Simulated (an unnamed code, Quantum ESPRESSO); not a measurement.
# LiH (Fm-3m): phonons by linear response, part 5 of 5

Aim: the phonon dispersion of LiH (Fm-3m), checked by a second program.

Quantum ESPRESSO 7.5; DFT LDA, scalar-relativistic, plane waves, PseudoDojo norm-conserving pseudopotentials.

So far, mean static dielectric tensor (ions relaxed, fixed cell): step 9 (modes with the sum rule) 14.4; step 15 (the same in the unnamed code, LDA PseudoDojo norm-conserving) 14.4.

The database entry behind the starting cell differs from later determinations by our own check (the deuteride, about 0.2 % short), so it need not match the best structure at ambient conditions.

**17. A second program**

The same cell goes through another code, with its own cutoff. It uses its own PAW datasets, so the potentials differ. Its k mesh is centred on Γ.

This step: DFT LDA, scalar-relativistic, plane waves, PAW (unnamed code).

Contents of input.yaml:

```yaml
crystal:
  lattice:
    - [-1.9546478665, 0.0, 1.9546478665]
    - [0.0, 1.9546478665, 1.9546478665]
    - [-1.9546478665, 1.9546478665, 0.0]
  atoms:
    - { symbol: Li, position: [0.0, 0.0, 0.0] }
    - { symbol: H, position: [0.5, 0.5, 0.5] }
kpoints:
  mp_grid: { grid: [12, 12, 12] }
hamiltonian:
  xc: lda
scf:
  occupations: { method: fixed }
output:
  eigenvalues: true
phonons:
  method: dfpt
  dielectric: true
  rigid_motions: translations
  qmesh: [4, 4, 4]
  temperatures: { t_max: 1000, t_step: 50 }
  qpath:
    path:
      - [[0.0, 0.0, 0.0], [0.0, 0.5, 0.5], [0.0, 0.625, 0.375]]
      - [[-0.375, 0.375, 0.0], [0.0, 0.0, 0.0], [0.0, 0.5, 0.0], [-0.25, 0.5, 0.25], [0.0, 0.5, 0.5]]
    npoints: 12
```

On the command line:

```sh
$ dft run input.yaml --threads 4 --pin off --max-ram 8192MiB --backend cpu --events-out ev --progress --plain --runs-dir out
```

What it wrote:

```text
[...]
Crystal: 2 atoms, lattice volume = 14.936 Å³
Basis set: ecut = 420 eV, 283 PW (Γ), exchange–correlation on 40×40×40 points (8 copies of the dense FFT grid, shifted against one another)
Bands: 6, of which v1, the nominal top of the filled ones, is band 2 counted from 1 (1 counted from 0)
Symmetry: 48 space group operations
k-points: 163 of 1728 (irreducible under 8 space group operations, time reversal used)
[...]
SCF iter   1: F=—  HF=-218.224449 eV  |F-HF|=—  |Δ(HF+E_count)|=         —  Δρ=1.28e-2  dr2=1.49e-2  ethr=1.77e-3  ⟨swp⟩=3.4  Hψ=6531  notcnv=0  defer=292
[...]
SCF iter   6: F=-218.214484 eV  HF=-218.214484 eV  |F-HF|=1.71e-13  |Δ(HF+E_count)|=  2.82e-11  Δρ=9.88e-8  dr2=5.40e-13  ethr=2.50e-12  ⟨swp⟩=5.2  Hψ=2981  notcnv=0
SCF 1 converged in 6 iterations: F = -218.214484 eV  dr2 = 5.40e-13
[...]
NSCF: frozen V_eff on 2 k-points
[...]
Bands: 3, of which v1, the nominal top of the filled ones, is band 2 counted from 1 (1 counted from 0)
k-points: 280 of 2744 (irreducible under 12 space group operations)
[...]
Eigensolver: Dense (280 Hₖ)
SCF iter   1: F=—  HF=-218.215029 eV  |F-HF|=—  |Δ(HF+E_count)|=         —  Δρ=3.09e-4  dr2=1.75e-6  ethr=1.00e-1
[...]
SCF iter   3: F=-218.215031 eV  HF=-218.215031 eV  |F-HF|=2.97e-10  |Δ(HF+E_count)|=   6.05e-7  Δρ=3.41e-6  dr2=2.16e-10  ethr=1.07e-8
SCF 1 converged in 3 iterations: F = -218.215031 eV  dr2 = 2.16e-10
[...]
SCF converged after 6 iterations
Free energy (F): -218.214484 eV
[...]
Internal energy: -218.214484 eV  (E = F + TS)
E sigma→0 (E₀):  -218.214484 eV
Fermi energy:    1.141146 eV
[...]
--- Band table (eV; the first three rows and the last of 163) ---
[...]
ASR residual: 5.312e-5 → 0.000e0 eV/Å²; symmetrization residual: 7.454e-9 eV/Å²
  ASR residual per site (eV/Å²): 2.25e-5 5.31e-5
  Γ frequencies (cm⁻¹): 0.00 0.00 0.00 647.90 647.90 647.90
  ε∞ (high-frequency dielectric tensor):
        4.980052    -0.000000     0.000000
       -0.000000     4.980052     0.000000
        0.000000     0.000000     4.980052
  ε⁰ (static dielectric tensor: ions relaxed, cell fixed):
       14.339634    -0.000000    -0.000000
       -0.000000    14.339634    -0.000000
       -0.000000    -0.000000    14.339634
  ε⁰ − ε∞ (ionic part):
        9.359582    -0.000000    -0.000000
       -0.000000     9.359582    -0.000000
       -0.000000    -0.000000     9.359582
[...]
Born effective charges Z* (e; rows j = field, columns β = displacement):
    site 0:
         1.02453    0.00000   -0.00000
        -0.00000    1.02453   -0.00000
        -0.00000   -0.00000    1.02453
    site 1:
        -1.02453   -0.00000    0.00000
         0.00000   -1.02453    0.00000
         0.00000    0.00000   -1.02453
  Z* charge neutrality: 1.562e-4 e pre-enforcement
[...]
optical modes at Γ without the LO–TO term, one row a degenerate level:
      ω (cm⁻¹)  modes    IR ((D/Å)²/amu)
        647.90      3            82.5410
  optical modes at Γ + LO–TO along q̂ = [1.0000, 0.0000, 0.0000]:
      ω (cm⁻¹)  modes    IR ((D/Å)²/amu)
        647.90      2            55.0273
       1099.41      1            27.5137
  optical modes at Γ + LO–TO along q̂ = [0.0000, 1.0000, 0.0000]:
      ω (cm⁻¹)  modes    IR ((D/Å)²/amu)
        647.90      2            55.0273
       1099.41      1            27.5137
  optical modes at Γ + LO–TO along q̂ = [0.0000, 0.0000, 1.0000]:
      ω (cm⁻¹)  modes    IR ((D/Å)²/amu)
        647.90      2            55.0273
       1099.41      1            27.5137
--- Phonons (arbitrary-q DFPT): 8 irreducible q on the 4×4×4 mesh ---
[...]
interpolated dispersion: 75 rows × 6 modes
[...]
```

Wall time 17 s (4 threads of Arm Neoverse V2, shared host); peak memory 0.59 GiB; 61 s of CPU time.

This step gave:

- gap on the k-mesh: 2.540 eV
- sum-rule residual before enforcement: 5.31e-5 eV/Å²
- estimated error of the dielectric tensor: 0.01956
- estimated error of the Born charges: 0.007091 e
- highest optical zone-centre mode (no LO-TO term): 647.9 cm⁻¹
- lowest optical zone-centre mode: 647.9 cm⁻¹
- mean high-frequency dielectric constant: 4.980
- largest Born charge in size (third of the trace): 1.024 e
- mean static dielectric constant: 14.34
- highest mode moved by the LO-TO term: 1099 cm⁻¹

Transverse modes. Infrared lines, with heights relative to the strongest:

| position (cm⁻¹) | label | IR intensity ((D/Å)²/amu), degenerate modes summed, relative |
| --- | --- | --- |
| 648 | T1u | 100 |

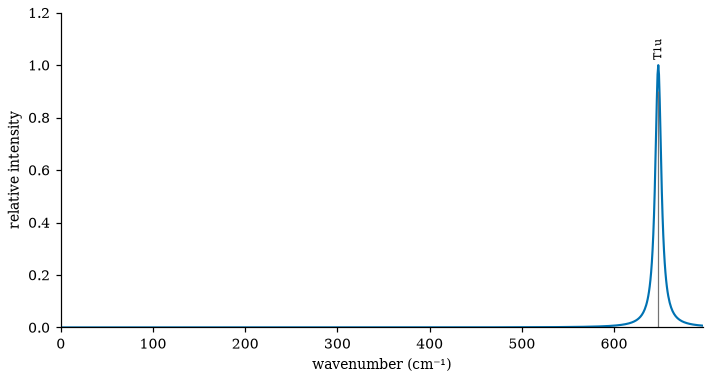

The infrared spectrum, broadened with Lorentzians of width 8 cm⁻¹; bars mark the lines.

The log warns that the force constants on this k mesh are to be taken as unconverged.

**18. The two compared: QE PseudoDojo and the unnamed code, PAW**

Worked out from the results:

* root-mean-square difference: 0.2 cm⁻¹
* largest difference: 0.4 cm⁻¹
* root-mean-square difference on the path: 0.2 cm⁻¹
* largest difference on the path: 0.6 cm⁻¹

The 12 of 45 modes that differ most. Frequencies side by side:

| q (reciprocal lattice) | mode | QE PseudoDojo (cm⁻¹) | unnamed code, PAW (cm⁻¹) |
| --- | --- | --- | --- |
| 0 0 0 | 4 | 647.5 | 647.9 |
| 0 0 0 | 5 | 647.5 | 647.9 |
| 0 0 0 | 6 | 647.5 | 647.9 |
| 0 0 0.25 | 4 | 779.9 | 780.1 |
| 0 0 0.25 | 5 | 779.9 | 780.1 |
| 0 0 0.25 | 6 | 1100 | 1100 |
| 0 0 -0.5 | 6 | 1077 | 1077 |
| 0 0.25 0.25 | 4 | 767.8 | 768.1 |
| 0 0.25 0.25 | 5 | 767.8 | 768.1 |
| 0 0.25 -0.25 | 5 | 866.9 | 867.1 |
| 0 0.25 -0.25 | 6 | 1055 | 1055 |
| 0 -0.5 -0.5 | 3 | 450.5 | 450.3 |

The two runs side by side. Further quantities:

| quantity | QE PseudoDojo | unnamed code, PAW |
| --- | --- | --- |
| mean ε∞ | 5.01 | 4.98 |
| largest Born charge in size (e; the first before, the second after the charge sum rule) | 1.028 | 1.024 |

The interpolated bands of the two lie on top of each other.

At the solved wavevectors the largest difference (acoustic modes at Γ apart) is 0.04 % of the highest mode.

**19. Outcome**

```yaml
space_group_after_relaxation: Fm-3m
volume_per_atom: 7.47 Å³
gap_on_the_k_mesh: 2.54 eV
highest_optical_zone_centre_mode_no_lo_to_term: 647.5 cm⁻¹
highest_mode_moved_by_the_lo_to_term: 1099 cm⁻¹
mean_high_frequency_dielectric_constant: 5.01
largest_born_charge_in_size_third_of_the_trace: 1.03 e
mean_static_dielectric_constant: 14.4
q_mesh: 4×4×4
lowest_mode_on_the_q_mesh_acoustic_ones_at_the_zone_centre_apart: 219.1 cm⁻¹
zero_point_energy_per_atom: 117.6 meV
heat_capacity_at_300_k: 13.0 J/(mol atoms K)
vibrational_entropy_at_300_k: 8.73 J/(mol atoms K)
imaginary_modes_on_the_q_mesh: none
largest_difference_from_dft_pseudodojo: 0.06 cm⁻¹
```

What this shows: LiH (Fm-3m) is dynamically stable on the 4×4×4 mesh; its spectrum reaches 1104 cm⁻¹. At the LDA level the optical modes of LiH (Fm-3m) at the zone centre (no LO-TO term) lie at 648 cm⁻¹. Along the directions run, the highest mode that the macroscopic field moves lies at 1099 cm⁻¹. Lattice motion raises the mean dielectric constant from 5.010 to 14.43. The Lyddane-Sachs-Teller relation holds: (ωLO/ωTO)² is 2.88 and ε₀/ε∞ is 2.88. QE PseudoDojo and the unnamed code, PseudoDojo agree to 0.06 cm⁻¹ (0.005 % of the highest mode compared) on all solved modes but the acoustic ones at Γ, without the LO-TO term. QE PseudoDojo and the unnamed code, PAW agree to 0.40 cm⁻¹ (0.04 % of the highest mode compared) on all solved modes but the acoustic ones at Γ, without the LO-TO term. These are harmonic frequencies at zero temperature: anharmonic shifts and linewidths and thermal expansion are left out. The unnamed code's log warns that force constants on this k mesh are to be taken as unconverged, an error that the frequencies of both programs share.

[Host names and launcher messages were left out of these logs when they were recorded.]

[Logs are printed without paths, hosts, clocks, repeated set-up lines and the standing remarks that a program may print on its own settings, such as how far it seeks lower states.]

[Hosts, paths, dates, database ids (printed as entryN), source tags and the programs' standing remarks are cut or masked in the printed files.]
